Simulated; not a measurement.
# SiAsH (triplet): relaxing a cheap start

Aim: relax a generated start of SiAsH (triplet) and see which bonds hold.

The runs use an electronic-structure code, Gaussian basis; UKS PBE0/def2-TZVP.

### Step 1. Where the work starts

3 atoms, charge 0, spin multiplicity 3.

Atoms are counted from 1 here; the program's logs count them from 0.

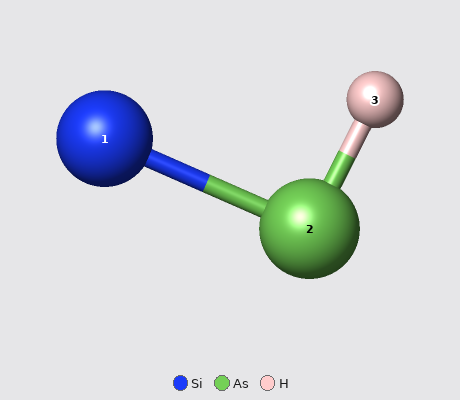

Start geometry, drawn with silicon blue, arsenic green, hydrogen pink; atoms are numbered from 1 in the order of the file.

The start was built by rule and, where that kept it together, relaxed with GFN2-xTB. Sticks and bond lists go by distance. No spin-orbit coupling is included. 

### Step 2. Relaxation

Input file in.yaml:

```yaml
crystal:
  periodic: [false, false, false]
  atoms:
    - {symbol: Si, position_ang: [-1.695885, 0.301027, -0.003840]}
    - {symbol: As, position_ang: [0.622477, -0.131010, 0.001478]}
    - {symbol: H, position_ang: [0.985028, 1.350273, -0.002887]}
basis:
  gaussian: {orbitals: def2-TZVP}
magnetization: {spin_polarized: true, initial_magnetization: 2}
hamiltonian: {xc: pbe0}
relax: {f_tol: 0.004, max_steps: 80}
```

On the command line:

```sh
dft run in.yaml --threads 1 --pin off --events-out ev --progress --plain --max-ram 2176MiB
```

Log, cut to the lines that bear on the results:

```text
Functional definition: PBE0
  name "PBE0"
  cite "Adamo & Barone, J. Chem. Phys. 110, 6158 (1999) doi:10.1063/1.478522"
  cite "Perdew, Burke & Ernzerhof, Phys. Rev. Lett. 77, 3865 (1996) doi:10.1103/PhysRevLett.77.3865"
  parent pbe
[...]
735 factors; their error is unknown
[...]
mean field -68721.75750754 eV, -2525.4780071217 hartree, gradient 5.4e-6 eV, S^2 2.010295; 3 other end points of the search recorded, 0 dependent functions left out
[...]
reference -68721.75753100 eV, -2525.4780079839 hartree; 25, 23 occupied and 66, 68 virtual orbitals, 735 factors
relax step   1: F+E_penalty+E_count = -68721.75750754 eV  Δ(F+E_penalty+E_count) = +0.000e0 eV  max|allowed force component| = 2.595e-1 eV/Å  Δτ_max = 0.0000 Å  (81 SCF iters, accepted)
[...]
relax step   3: F+E_penalty+E_count = -68721.76651729 eV  Δ(F+E_penalty+E_count) = -1.506e-3 eV  max|allowed force component| = 4.998e-3 eV/Å  Δτ_max = 0.0232 Å  (55 SCF iters, accepted)
[...]
relax step   4: F+E_penalty+E_count = -68721.76651825 eV  Δ(F+E_penalty+E_count) = -9.584e-7 eV  max|allowed force component| = 7.357e-4 eV/Å  Δτ_max = 0.0002 Å  (54 SCF iters, accepted)
735 factors; their error is unknown
[...]
mean field -68721.76651825 eV, -2525.4783382593 hartree, gradient 3.4e-6 eV, S^2 2.010302; 4 other end points of the search recorded, 0 dependent functions left out
[...]
reference -68721.76654190 eV, -2525.4783391284 hartree; 25, 23 occupied and 66, 68 virtual orbitals, 735 factors
Total energy: -68721.76654190 eV, -2525.4783391284 hartree
Atom 0 at    -1.735755     0.275252    -0.003820 Å, force    -0.000605     0.000152    -0.000002 eV/Å
Atom 1 at     0.608280    -0.113717     0.001396 Å, force     0.000736     0.000016     0.000001 eV/Å
Atom 2 at     1.039095     1.358755    -0.002825 Å, force    -0.000131    -0.000167     0.000000 eV/Å
Dipole moment:     0.077559     0.062934    -0.000082 e Å
```

It took 43 s on 1 thread of Arm Neoverse V1, shared host; peak memory 0.3 GiB.

Energy and force along the way:

```tsv
step	energy from step 1 (eV)	largest force component (eV/Å)
1	0.0000	0.2595
2	-0.0075	0.0886
3	-0.0090	0.0050
4	-0.0090	0.0007
```

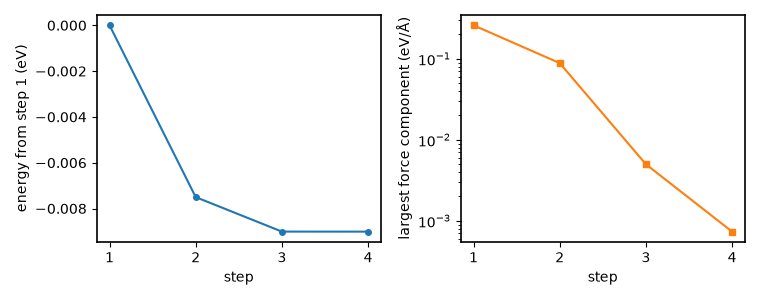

Energy and largest force along the relaxation.

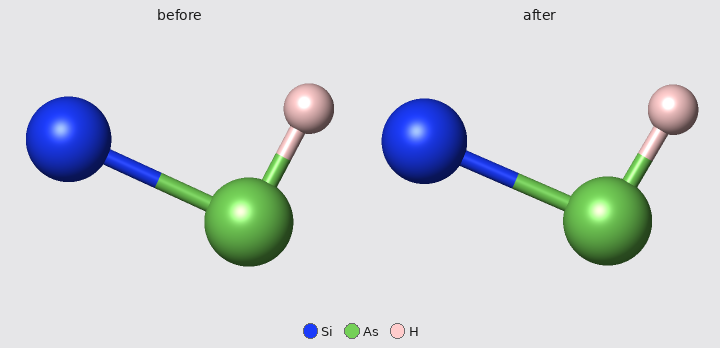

Before and after, at one scale.

Bond lengths before and after, largest changes first:

```tsv
bond	before (Å)	after (Å)	change (Å)
Si1–As2	2.358	2.376	+0.018
As2–H3	1.525	1.534	+0.009
```

Mulliken charges at the end point, from the report:

```tsv
atom	value (e)
Si1	0.04
As2	-0.11
H3	0.07
```

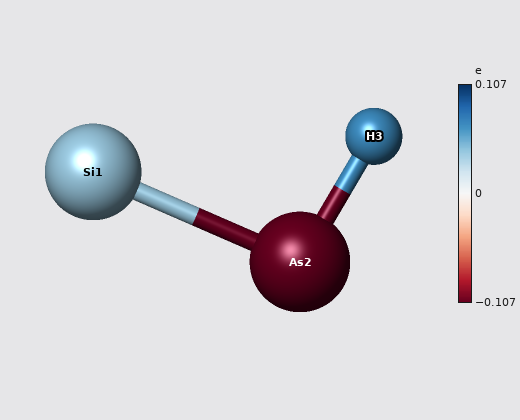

Mulliken charges at the end point, from the report, as colours on the atoms.

At the end: Bond lengths: Si1–As2 2.376 Å, As2–H3 1.534 Å. Angles: Si1–As2–H3 96.9°.

### Step 3. What came out

```
                  quantity           value
                     steps               4
             energy gained        0.009 eV
shift from the start (rms)         0.044 Å
              total energy  -68721.7665 eV
             dipole moment          0.48 D
                      ⟨S²⟩           2.010
```

In words: The bonds of the start are those of the end. Si1–As2 went from 2.358 to 2.376 Å. No vibrations were run, so this is a stationary point, not a proven minimum, and this spin need not be the ground state's.
